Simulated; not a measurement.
## Single-point calculation, with input and output: Si

Si (slab, 8 atoms in the cell), computed with DFT PBE, scalar-relativistic, plane waves, PAW, PAW set soft_1, no spin polarisation.

The structure derives from a Materials Project entry. Figures and captions count atoms from 1; the log counts them from 0 in places.

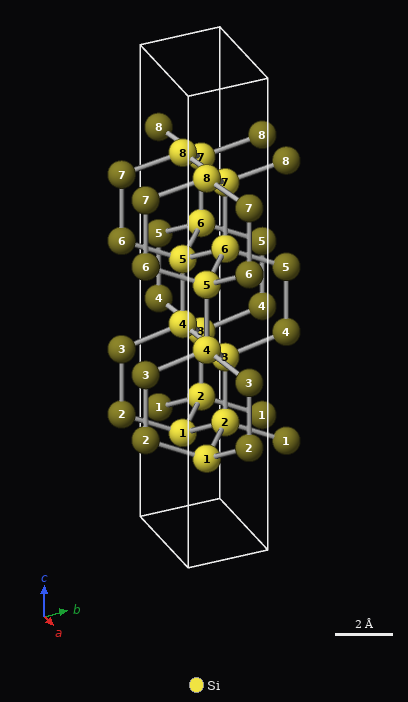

**Figure 1.** The structure as given in the input (ball-and-stick view of the 2 × 1 repeat of the cell, with the vacuum cut short, seen slightly off an axis; neighbours outside the cell are drawn fainter; atoms are numbered from 1 in the order of the input). An atom can appear more than once, as a periodic image.

**Input file**
```yaml
crystal:
  lattice:
    - [3.8510821442, 0.0, 0.0]
    - [-1.9255410721, 3.3351349689, 0.0]
    - [0.0, 0.0, 26.8458746172]
  atoms:
    - { symbol: Si, position: [0.6666666667, 0.3333333333, 0.1489986844] }
    - { symbol: Si, position: [0.3333333333, 0.6666666667, 0.1788388461] }
    - { symbol: Si, position: [0.3333333333, 0.6666666667, 0.2675398281] }
    - { symbol: Si, position: [0.6666666667, 0.3333333333, 0.2973799898] }
    - { symbol: Si, position: [0.6666666667, 0.3333333333, 0.385890428] }
    - { symbol: Si, position: [0.3333333333, 0.6666666667, 0.4151444499] }
    - { symbol: Si, position: [0.3333333333, 0.6666666667, 0.5054874222] }
    - { symbol: Si, position: [0.6666666667, 0.3333333333, 0.5306541441] }
basis:
  ecutwfc: 420
kpoints:
  mp_grid: { grid: [9, 9, 1] }
hamiltonian:
  xc: pbe
  pseudopotentials: { kind: paw, paw: { folder: soft_1 } }
scf:
  occupations: { method: gaussian, width: 0.05 }
output:
  forces: true
  eigenvalues: true
efield:
  axis: 3
  dipole_correction: true
  ramp_width: 0.04
```

Run on 1 thread of Arm Neoverse V2, 24 GiB of memory available, shared host.

Command:
```bash
dft run input.yaml --threads 1 --pin off --max-ram 3072MiB --backend cpu --events-out ev --progress --plain --runs-dir out
```

**Output**
```
Engine: dft, aarch64-unknown-linux-gnu
Pseudopotentials: kind: paw
Pseudopotential: Si, paw, valence charge 4, recommended cutoff 420 eV (normal), [file]
Functional definition: PBE
  parameter kappa = 0.804
  parameter beta = 0.06672455060314922
  exchange = pbe_x(kappa = kappa, mu = beta*pi^2/3)
  correlation = pbe_c(beta = beta)
Crystal: 8 atoms, lattice volume = 344.805 Å³
Basis set: ecut = 420 eV, 6749 PW (Γ), exchange–correlation on 54×54×360 points (8 copies of the dense FFT grid, shifted against one another)
Bands: 24, of which v1, the nominal top of the filled ones, is band 16 counted from 1 (15 counted from 0)
Symmetry: 6 space group operations
Space group: P3m1 (ITA 156), of the structure as read, at distance tolerance 7.0e-5 Å
k-points: 12 of 81 (time reversal used)
Non-local potential: Si, projectors of the file, l = 0: 2, l = 1: 2, l = 2: 1
PAW form: soft (Blöchl's): semilocal exchange-correlation on the pseudo side does not see the compensation charge
PAW one-centre angular grid: Si, 110 points (default); XC on 64 Gauss nodes
Initial density: superposition of atomic densities (neutral atoms: chi_scale 0, normalization atom)
Initial wavefunctions: pseudopotential atomic-orbital guess
Functional: x = pbe(κ = 0.804, μ = 0.2195149727645171), c = pbe(β = 0.06672455060314922)
SCF iter   1: F=—  HF=-5084.673569 eV  |F-HF|=—  |Δ(HF+E_count)|=         —  Δρ=3.00e-2  dr2=4.67e0  ethr=3.10e-3  p=-0.000 e·Å  D=-5.70e-8 V/Å  ΔV_dip=0.00 eV  dr2_dipole=6.43e-1  V_vac-E_F(+/−)=6.26/6.26 eV  ⟨swp⟩=10.5  Hψ=2249  notcnv=0  defer=3
efield: sawtooth ramp at fractional position 0.8198 (placed from the atoms, in the widest stretch of the axis that holds none; the zero of the levels goes with the place), width 0.0400; the density the first Hamiltonian is built on has a dipole p = -0.000 e·Å; the dipole correction subtracts the counter field D = -5.70e-8 V/Å, which shifts the + side's vacuum level by +0.00 eV against the − side's; the planar-averaged density in the ramp window peaks in size at 9.7e-8 e/Å³
preconditioner: auto → LDOS  [insulator: Δε(μ)=0.092 eV  Ē_g=7.590 eV  σ=0.050 eV  W_gap=0.81  n_scr=14 (ndim 8)  ℏωp=11.3 eV  f_vac=0.451  D(μ)=2.14/eV (n_scr^D=8)  ε∞_Penn≈3.2  β→1.0]
SCF iter   2: F=—  HF=-5083.922481 eV  |F-HF|=—  |Δ(HF+E_count)|=   7.51e-1  Δρ=8.71e-3  dr2=5.77e0  ethr=3.10e-3  p=0.051 e·Å  D=2.69e-2 V/Å  ΔV_dip=-0.72 eV  dr2_dipole=4.39e0  V_vac-E_F(+/−)=4.69/5.41 eV  ⟨swp⟩=3.1  Hψ=714  notcnv=0  defer=22
SCF iter   3: F=—  HF=-5083.831045 eV  |F-HF|=—  |Δ(HF+E_count)|=   9.14e-2  Δρ=3.44e-3  dr2=1.33e0  ethr=3.10e-3  p=-0.006 e·Å  D=-3.22e-3 V/Å  ΔV_dip=0.09 eV  dr2_dipole=9.69e-1  V_vac-E_F(+/−)=5.16/5.07 eV  ⟨swp⟩=1.9  Hψ=298  notcnv=0  defer=22
SCF iter   4: F=—  HF=-5083.821725 eV  |F-HF|=—  |Δ(HF+E_count)|=   9.32e-3  Δρ=1.41e-3  dr2=5.48e-2  ethr=3.10e-3  p=0.006 e·Å  D=3.09e-3 V/Å  ΔV_dip=-0.08 eV  dr2_dipole=3.20e-2  V_vac-E_F(+/−)=4.90/4.98 eV  ⟨swp⟩=1.2  Hψ=376  notcnv=0  defer=20
SCF iter   5: F=—  HF=-5083.816808 eV  |F-HF|=—  |Δ(HF+E_count)|=   4.92e-3  Δρ=3.26e-4  dr2=2.24e-3  ethr=1.71e-4  p=0.009 e·Å  D=4.65e-3 V/Å  ΔV_dip=-0.12 eV  dr2_dipole=1.98e-4  V_vac-E_F(+/−)=4.80/4.93 eV  ⟨swp⟩=1.8  Hψ=303  notcnv=0  defer=24
SCF iter   6: F=—  HF=-5083.816361 eV  |F-HF|=—  |Δ(HF+E_count)|=   4.47e-4  Δρ=1.46e-4  dr2=1.03e-3  ethr=7.00e-6  p=0.009 e·Å  D=4.84e-3 V/Å  ΔV_dip=-0.13 eV  dr2_dipole=6.35e-4  V_vac-E_F(+/−)=4.73/4.86 eV  ⟨swp⟩=2.2  Hψ=452  notcnv=0  defer=24
SCF iter   7: F=—  HF=-5083.816320 eV  |F-HF|=—  |Δ(HF+E_count)|=   4.16e-5  Δρ=4.66e-5  dr2=3.64e-5  ethr=3.21e-6  p=0.010 e·Å  D=5.02e-3 V/Å  ΔV_dip=-0.13 eV  dr2_dipole=1.33e-5  V_vac-E_F(+/−)=4.70/4.84 eV  ⟨swp⟩=1.3  Hψ=269  notcnv=0  defer=24
SCF iter   8: F=—  HF=-5083.816308 eV  |F-HF|=—  |Δ(HF+E_count)|=   1.19e-5  Δρ=1.86e-5  dr2=5.28e-6  ethr=1.14e-7  p=0.010 e·Å  D=5.03e-3 V/Å  ΔV_dip=-0.14 eV  dr2_dipole=8.83e-7  V_vac-E_F(+/−)=4.69/4.83 eV  ⟨swp⟩=2.3  Hψ=465  notcnv=0  defer=24
SCF iter   9: F=—  HF=-5083.816308 eV  |F-HF|=—  |Δ(HF+E_count)|=   1.17e-7  Δρ=7.73e-6  dr2=1.08e-6  ethr=1.65e-8  p=0.010 e·Å  D=5.00e-3 V/Å  ΔV_dip=-0.13 eV  dr2_dipole=1.16e-9  V_vac-E_F(+/−)=4.69/4.83 eV  ⟨swp⟩=2.8  Hψ=441  notcnv=0  defer=24
SCF iter  10: F=—  HF=-5083.816308 eV  |F-HF|=—  |Δ(HF+E_count)|=   8.19e-8  Δρ=3.02e-6  dr2=2.06e-7  ethr=3.37e-9  p=0.010 e·Å  D=4.99e-3 V/Å  ΔV_dip=-0.13 eV  dr2_dipole=3.99e-8  V_vac-E_F(+/−)=4.69/4.83 eV  ⟨swp⟩=2.3  Hψ=404  notcnv=0  defer=24
SCF iter  11: F=-5083.816308 eV  HF=-5083.816308 eV  |F-HF|=3.88e-9  |Δ(HF+E_count)|=   1.52e-8  Δρ=7.14e-7  dr2=7.79e-9  ethr=3.13e-10  p=0.009 e·Å  D=4.98e-3 V/Å  ΔV_dip=-0.13 eV  dr2_dipole=3.43e-9  V_vac-E_F(+/−)=4.69/4.82 eV  ⟨swp⟩=16.5  Hψ=1911  notcnv=0
SCF 1 converged in 11 iterations: F = -5083.816308 eV  dr2 = 7.79e-9
  greatest PAW one-centre occupation: 0.658 electrons in one spin orbital (limit 2), on the Si atom at site 0 (counted from 0), in its partial waves of l = 0
```

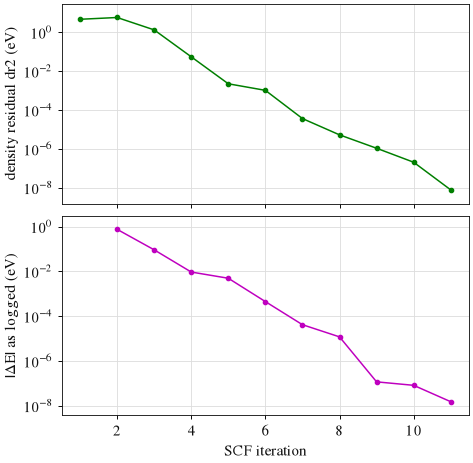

**Figure 2.** Convergence of the self-consistent field: density residual dr2 and size of the energy change against the SCF iteration. The residual falls almost steadily, with no more than small rises.

```
SCF converged after 11 iterations
Free energy (F): -5083.816308 eV
Harris-Foulkes:  -5083.816308 eV  (|F-HF|=3.88e-9)
Internal energy: -5083.810903 eV  (E = F + TS)
E sigma→0 (E₀):  -5083.813605 eV
Entropy (-TS):   -0.005404 eV (-0.676 meV/atom)
Fermi energy:    0.338089 eV
Dipole field:    D = 0.005043 V/Å  (p = 0.009609 e·Å, saw-weighted, corrected)
Work function:   Φ+ = 4.6904 eV   Φ− = 4.8258 eV
Levels:          The Fermi level and band energies are counted from a zero that moves with the ramp; work functions are not
--- Per-component energies (eV) ---
  E_band       = -144.374415
  E_kinetic    = 319.270945
  E_local      = -9417.380468  (includes V_loc(G=0)·N_el)
  E_nonlocal   = 181.878275
  E_hartree    = 4580.336341
  E_xc         = -448.117336
  E_vxc        = -377.051333  (∫ρ·V_xc dr)
  E_paw        = -4091.524444  (= ΣΔE_a)
  E_vpaw       = -11.760729  (= ΣTr[D̂ρ^β])
  E_aug_tail   = 0.000312  (compensation charges beyond the density's cutoff)
  E_efield     = 0.000024  (sawtooth field / dipole correction)
  E_vefield    = -0.006083  (∫n·V_field dr)
  E_ewald      = 3791.725448
  E_smearing   = -0.005404  (= −TS)
  E_closure    = -0.000000  (closes the sum)
  Σ components = -5083.816308   (vs F -5083.816308, Δ=0.00e0)
--- Forces (eV/Å), atoms counted from 1 ---
  atom   1  Si     0.00000000     0.00000000     0.51988504
  atom   2  Si     0.00000000    -0.00000000    -0.68009895
  atom   3  Si     0.00000000    -0.00000000     0.21894398
  atom   4  Si     0.00000000     0.00000000    -0.06112179
  atom   5  Si     0.00000000     0.00000000    -0.00839765
  atom   6  Si     0.00000000    -0.00000000     0.00754080
  atom   7  Si    -0.00000000    -0.00000000     0.00016572
  atom   8  Si     0.00000000     0.00000000     0.00307774
  max |Σ_I F_I| component: 5.10e-6 eV/Å
--- Band table (eV; the first three rows and the last of 12) ---
  k-point 0: bands = ["-11.4131", "-10.8939", "-10.1834", "-9.5172", "-5.8720", "-4.2721", "-2.3237", "-0.8961", "-0.8961", "-0.5186", "-0.5186", "-0.0328", "-0.0328", "0.0657", "0.4089", "0.4089", "1.0446", "1.6749", "2.1903", "2.7840", "2.7840", "3.0880", "3.3660", "3.3660"]
  k-point 1: bands = ["-11.2716", "-10.7525", "-10.0414", "-9.3728", "-5.8075", "-4.2340", "-2.3821", "-1.9314", "-1.5041", "-1.1681", "-0.9443", "-0.7827", "-0.6587", "-0.2884", "0.1564", "0.2975", "0.9862", "2.1585", "2.6232", "3.1065", "3.2300", "3.4190", "3.5344", "3.8560"]
  k-point 2: bands = ["-10.8541", "-10.3361", "-9.6234", "-8.9460", "-5.7577", "-4.4332", "-3.3830", "-3.2243", "-2.6506", "-2.4151", "-1.6854", "-1.4777", "-1.2900", "-0.7846", "-0.3349", "0.4545", "0.5297", "1.8726", "2.1224", "2.8283", "3.4543", "3.7776", "4.0321", "4.3125"]
  k-point 11: bands = ["-8.3689", "-8.3668", "-8.1699", "-7.2166", "-6.8616", "-6.6179", "-6.2603", "-6.1468", "-4.4392", "-3.9899", "-3.4105", "-2.8949", "-2.4940", "-2.3931", "-1.6984", "0.0733", "0.5432", "2.0366", "2.8153", "3.4403", "3.8707", "4.4766", "5.1277", "6.0500"]
```

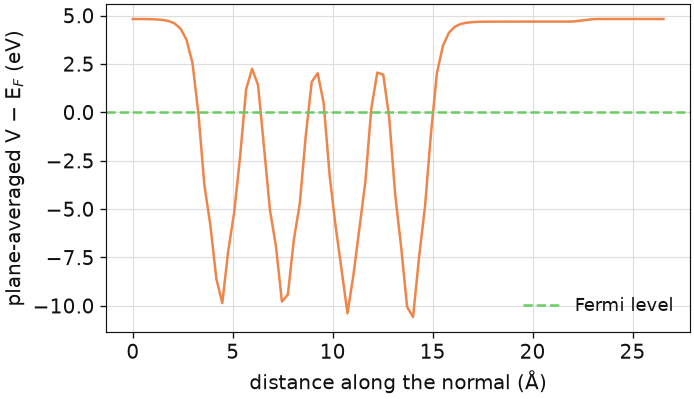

**Figure 3.** Plane average of the electrostatic potential energy of an electron across the cell, from the Fermi level. The vacuum level lies 4.69 eV above the Fermi level on the upper side and 4.83 eV on the lower.

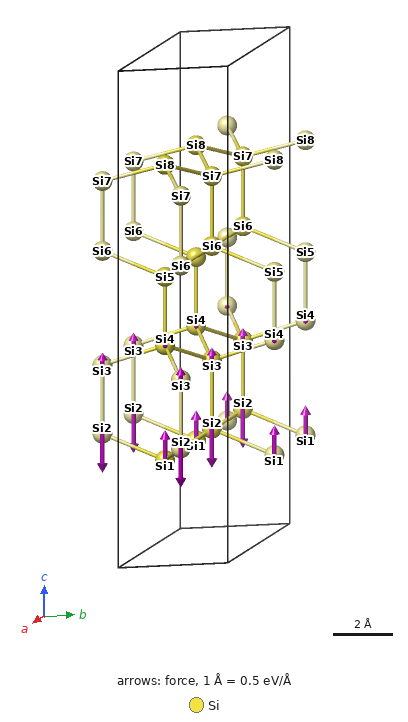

**Figure 4.** Forces on the atoms as pink arrows (ball-and-stick view of the 2 × 1 repeat of the cell, with the vacuum cut short, seen slightly off an axis; neighbours outside the cell are drawn fainter; atoms are numbered from 1 in the order of the input); the smallest are left out. The largest act on Si2 (0.68 eV/Å); Si1 (0.52 eV/Å); Si3 (0.22 eV/Å). The geometry is not a stationary point of this energy.

**Summary**

```tsv
quantity	value
outcome	converged
electrons treated	32
free energy	−5083.8163 eV
work function, top face	4.69 eV
work function, bottom face	4.83 eV
Fermi energy	0.338 eV
gap on the k-point mesh	none (metallic)
work function (upper face)	4.69 eV
largest force (length of the vector)	0.680 eV/Å
wall time	8.6 s
peak memory	0.41 GiB
```
